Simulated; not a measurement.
**Mending a single-point calculation on Ti4Ru**

System: Ti4Ru (5 atoms in the cell).
Method of run A: DFT, PBEsol, plane waves, PAW, no spin polarisation.

The structure derives from a Materials Project entry. Some settings of this run were made unusual or wrong on purpose. Text and figures count atoms from 1; the logs count them from 0 in places.

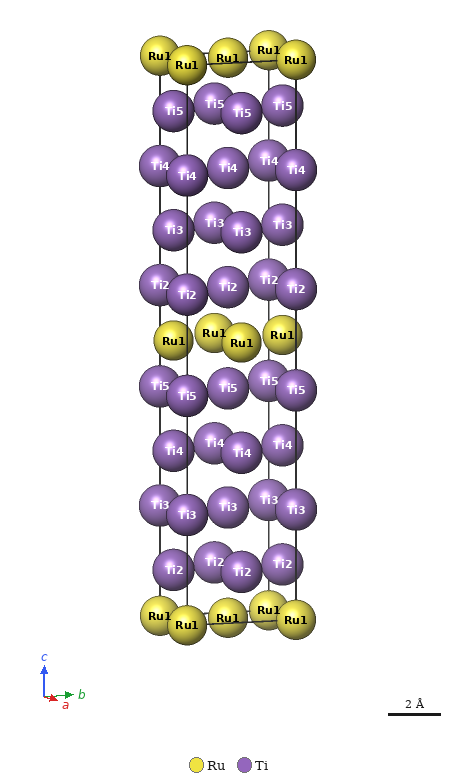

The structure as given in the input (spheres-only view of the cell 4 times as large as that of the calculation, set on its symmetry axes, seen slightly off an axis; atoms are numbered from 1 in the order of the input). An atom can appear more than once, as a periodic image.

Input file, run A:
```yaml
crystal:
  lattice:
    - [0.0, 2.27780256, 11.053935]
    - [1.49450304, 0.0, 11.053935]
    - [1.49450304, 2.27780256, 0.0]
  atoms:
    - { symbol: Ru, position: [0.0, 0.0, 0.0] }
    - { symbol: Ti, position: [0.590384, 0.590384, 0.409616] }
    - { symbol: Ti, position: [0.196926, 0.196926, 0.803074] }
    - { symbol: Ti, position: [0.803074, 0.803074, 0.196926] }
    - { symbol: Ti, position: [0.409616, 0.409616, 0.590384] }
hamiltonian:
  xc: pbesol
  pseudopotentials: { kind: paw }
kpoints:
  mp_grid: { grid: [9, 9, 9] }
scf:
  occupations: { method: fixed }
  max_iter: 50
output:
  forces: true
  stress: true
  eigenvalues: true
```

Command:
```bash
dft run input.yaml --threads 2 --pin off --max-ram 5632MiB --backend cpu --events-out ev --progress --plain --runs-dir out
```

Hardware: 2 threads of Arm Neoverse V1, 24 GiB of memory available, shared host.

Output, shortened to warnings, some set-up lines, iterations and results (run A):
```
Basis set: ecut = 420 eV, 1475 PW (Γ), FFT grids on a1−a2, a2, a3, exchange–correlation on 40×150×40 points (8 copies of the dense FFT grid, shifted against one another)
Symmetry: 8 space group operations
k-points: 125 of 729
Initial density: superposition of atomic densities (neutral atoms: chi_scale 0, normalization atom), corrected by the library's trained network
[...]
SCF iter   1: F=—  HF=-15712.751717 eV  |F-HF|=—  |Δ(HF+E_count)|=         —  Δρ=4.64e-2  dr2=1.93e1  ethr=1.77e-3  ⟨swp⟩=3.4  Hψ=14202  notcnv=0  defer=409
SCF iter   2: F=—  HF=-15713.134538 eV  |F-HF|=—  |Δ(HF+E_count)|=   3.83e-1  Δρ=8.22e-2  dr2=3.77e1  ethr=1.77e-3  ⟨swp⟩=2.5  Hψ=8028  notcnv=0  defer=465
SCF iter   3: F=—  HF=-15712.495057 eV  |F-HF|=—  |Δ(HF+E_count)|=   6.39e-1  Δρ=4.00e-2  dr2=7.44e0  ethr=1.77e-3  ⟨swp⟩=2.0  Hψ=6300  notcnv=0  defer=464
SCF iter   4: F=—  HF=-15712.355668 eV  |F-HF|=—  |Δ(HF+E_count)|=   1.39e-1  Δρ=1.27e-2  dr2=8.47e-1  ethr=1.77e-3  ⟨swp⟩=2.1  Hψ=6106  notcnv=0  defer=402
SCF iter   5: F=—  HF=-15712.335798 eV  |F-HF|=—  |Δ(HF+E_count)|=   1.99e-2  Δρ=3.87e-3  dr2=8.26e-2  ethr=1.32e-3  ⟨swp⟩=2.0  Hψ=5982  notcnv=0  defer=516
SCF iter   6: F=—  HF=-15712.333860 eV  |F-HF|=—  |Δ(HF+E_count)|=   1.94e-3  Δρ=1.28e-3  dr2=1.99e-3  ethr=1.29e-4  ⟨swp⟩=1.9  Hψ=4828  notcnv=0  defer=594
SCF iter   7: F=—  HF=-15712.333694 eV  |F-HF|=—  |Δ(HF+E_count)|=   1.65e-4  Δρ=3.84e-4  dr2=1.82e-4  ethr=3.12e-6  ⟨swp⟩=2.0  Hψ=5878  notcnv=0  defer=623
SCF iter   8: F=—  HF=-15712.333694 eV  |F-HF|=—  |Δ(HF+E_count)|=   1.95e-7  Δρ=2.93e-4  dr2=2.21e-4  ethr=2.85e-7  ⟨swp⟩=2.0  Hψ=5884  notcnv=0  defer=268
SCF iter   9: F=—  HF=-15712.333685 eV  |F-HF|=—  |Δ(HF+E_count)|=   9.54e-6  Δρ=7.35e-5  dr2=1.83e-5  ethr=2.85e-7  ⟨swp⟩=1.6  Hψ=4760  notcnv=0  defer=254
SCF iter  10: F=—  HF=-15712.333681 eV  |F-HF|=—  |Δ(HF+E_count)|=   3.86e-6  Δρ=2.07e-5  dr2=1.18e-6  ethr=2.86e-8  ⟨swp⟩=1.1  Hψ=4711  notcnv=0  defer=254
SCF iter  11: F=-15712.333681 eV  HF=-15712.333681 eV  |F-HF|=4.59e-8  |Δ(HF+E_count)|=   3.79e-8  Δρ=5.50e-6  dr2=5.55e-8  ethr=1.56e-10  ⟨swp⟩=10.2  Hψ=21690  notcnv=0
SCF 1 converged in 11 iterations: F = -15712.333681 eV  dr2 = 5.55e-8
SCF converged after 11 iterations
Free energy (F): -15712.333681 eV
Harris-Foulkes:  -15712.333681 eV  (|F-HF|=4.59e-8)
Internal energy: -15712.333681 eV  (E = F + TS)
E sigma→0 (E₀):  -15712.333681 eV
Fermi energy:    17.295140 eV
--- Per-component energies (eV) ---
  E_band       = -624.094572
  E_kinetic    = 1618.277192
  E_local      = -5129.830469  (includes V_loc(G=0)·N_el)
  E_nonlocal   = 384.511410
  E_hartree    = 2071.206555
  E_xc         = -580.755107
  E_vxc        = -730.696081  (∫ρ·V_xc dr)
  E_paw        = -7492.036579  (= ΣΔE_a)
  E_vpaw       = -908.770760  (= ΣTr[D̂ρ^β])
  E_aug_tail   = 0.000300  (compensation charges beyond the density's cutoff)
  E_ewald      = -6584.517815
  E_core_change = 0.810833  (= ΣΔE_core)
  E_smearing   = -0.000000  (= −TS)
  E_closure    = -0.000000  (closes the sum)
  Σ components = -15712.333681   (vs F -15712.333681, Δ=0.00e0)
--- Forces (eV/Å), atoms counted from 1 ---
  atom   1  Ru     0.00000000     0.00000000     0.00000000
  atom   2  Ti     0.00000000     0.00000000     0.16089219
  atom   3  Ti     0.00000000     0.00000000    -0.18111013
  atom   4  Ti     0.00000000     0.00000000     0.18111013
  atom   5  Ti     0.00000000     0.00000000    -0.16089219
  max |Σ_I F_I| component: 0.00e0 eV/Å
--- Stress (GPa, compression-positive) ---
        8.327095       0.000000       0.000000
        0.000000       8.406781       0.000000
        0.000000       0.000000       4.198834
  P = ⅓ Tr σ = 6.9776 GPa (69.776 kbar)
```

What should be changed in this input?

This input holds a deliberate fault: fixed occupations whatever the gap (`scf.occupations`). Fixed occupations are valid only where a gap stays open. The program still converged, but the numbers can't be taken as results for the intended system. Warnings of the run: filled and empty bands overlap.

A run of the same system that converges differs from this input as follows (lines with − go, lines with + come):
```diff
-  occupations: { method: fixed }
-  max_iter: 50
+  occupations: { method: fermi_dirac, width: 0.05 }
```

Output, shortened to warnings, some set-up lines, iterations and results (run B):
```
Basis set: ecut = 420 eV, 1475 PW (Γ), FFT grids on a1−a2, a2, a3, exchange–correlation on 40×150×40 points (8 copies of the dense FFT grid, shifted against one another)
Symmetry: 8 space group operations
k-points: 125 of 729
Initial density: superposition of atomic densities (neutral atoms: chi_scale 0, normalization atom), corrected by the library's trained network
[...]
SCF iter   1: F=—  HF=-15713.058651 eV  |F-HF|=—  |Δ(HF+E_count)|=         —  Δρ=4.42e-2  dr2=1.79e1  ethr=1.77e-3  ⟨swp⟩=4.4  Hψ=15894  notcnv=0  defer=5
SCF iter   2: F=—  HF=-15712.762695 eV  |F-HF|=—  |Δ(HF+E_count)|=   2.96e-1  Δρ=2.13e-2  dr2=5.05e0  ethr=1.77e-3  ⟨swp⟩=2.4  Hψ=6549  notcnv=0  defer=28
SCF iter   3: F=—  HF=-15712.654867 eV  |F-HF|=—  |Δ(HF+E_count)|=   1.08e-1  Δρ=4.59e-3  dr2=2.12e-2  ethr=1.77e-3  ⟨swp⟩=2.2  Hψ=6194  notcnv=0  defer=28
SCF iter   4: F=—  HF=-15712.652211 eV  |F-HF|=—  |Δ(HF+E_count)|=   2.66e-3  Δρ=1.73e-3  dr2=2.35e-2  ethr=3.32e-5  ⟨swp⟩=2.4  Hψ=10026  notcnv=0  defer=15
SCF iter   5: F=—  HF=-15712.651602 eV  |F-HF|=—  |Δ(HF+E_count)|=   6.09e-4  Δρ=2.24e-4  dr2=9.37e-5  ethr=3.32e-5  ⟨swp⟩=1.0  Hψ=4869  notcnv=0  defer=15
SCF iter   6: F=—  HF=-15712.651585 eV  |F-HF|=—  |Δ(HF+E_count)|=   1.63e-5  Δρ=7.20e-5  dr2=7.13e-6  ethr=1.46e-7  ⟨swp⟩=2.0  Hψ=6453  notcnv=0  defer=15
SCF iter   7: F=—  HF=-15712.651585 eV  |F-HF|=—  |Δ(HF+E_count)|=   6.79e-7  Δρ=1.40e-5  dr2=1.37e-7  ethr=1.11e-8  ⟨swp⟩=1.9  Hψ=6019  notcnv=0  defer=15
SCF iter   8: F=-15712.651585 eV  HF=-15712.651585 eV  |F-HF|=1.53e-8  |Δ(HF+E_count)|=   2.51e-8  Δρ=2.81e-6  dr2=1.81e-8  ethr=1.56e-10  ⟨swp⟩=6.9  Hψ=17774  notcnv=0
SCF 1 converged in 8 iterations: F = -15712.651585 eV  dr2 = 1.81e-8
SCF converged after 8 iterations
Free energy (F): -15712.651585 eV
Harris-Foulkes:  -15712.651585 eV  (|F-HF|=1.53e-8)
Internal energy: -15712.588663 eV  (E = F + TS)
E sigma→0 (E₀):  -15712.620124 eV
Entropy (-TS):   -0.062922 eV (-12.584 meV/atom)
Fermi energy:    16.508108 eV
--- Per-component energies (eV) ---
  E_band       = -625.507217
  E_kinetic    = 1617.750953
  E_local      = -5127.909060  (includes V_loc(G=0)·N_el)
  E_nonlocal   = 383.927300
  E_hartree    = 2069.872961
  E_xc         = -580.788352
  E_vxc        = -730.736434  (∫ρ·V_xc dr)
  E_paw        = -7491.735784  (= ΣΔE_a)
  E_vpaw       = -908.282863  (= ΣTr[D̂ρ^β])
  E_aug_tail   = 0.000301  (compensation charges beyond the density's cutoff)
  E_ewald      = -6584.517815
  E_core_change = 0.810833  (= ΣΔE_core)
  E_smearing   = -0.062922  (= −TS)
  E_closure    = -0.000000  (closes the sum)
  Σ components = -15712.651585   (vs F -15712.651585, Δ=0.00e0)
--- Forces (eV/Å), atoms counted from 1 ---
  atom   1  Ru     0.00000000     0.00000000    -0.00000000
  atom   2  Ti     0.00000000     0.00000000     0.12391095
  atom   3  Ti     0.00000000     0.00000000    -0.12003963
  atom   4  Ti     0.00000000     0.00000000     0.12003963
  atom   5  Ti     0.00000000     0.00000000    -0.12391095
  max |Σ_I F_I| component: 0.00e0 eV/Å
--- Stress (GPa, compression-positive) ---
        7.396795       0.000000       0.000000
        0.000000       9.334402       0.000000
        0.000000       0.000000       3.896289
  P = ⅓ Tr σ = 6.8758 GPa (68.758 kbar)
```

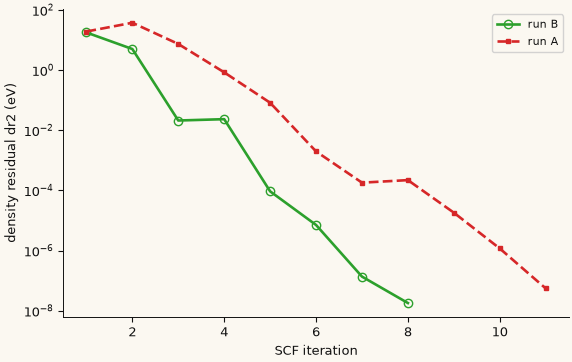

Convergence of the two runs: density residual dr2 against the SCF iteration. Run B takes 8 iterations in all, and run A takes 11.

The two runs side by side:

```csv
quantity,run A,run B
outcome,converged,converged
free energy per atom (eV),−3142.4667,−3142.5303
"energy per atom, smearing taken to zero (eV)",−3142.4667,−3142.5240
gap on the mesh (eV),0.00,0.00
pressure (GPa),6.98,6.88
largest force (eV/Å),0.181,0.124
SCF iterations,11,8
irreducible k-points,125,125
plane waves at Γ,1475,1475
wall time (shared host),15 s,11 s
```

The energy of run B (smearing taken to zero) is 57.3 meV per atom lower, which comes mainly from the change of smearing; a solver setting shouldn't move a converged energy. The largest force goes from 0.181 to 0.124 eV/Å. The SCF takes 8 iterations against 11.
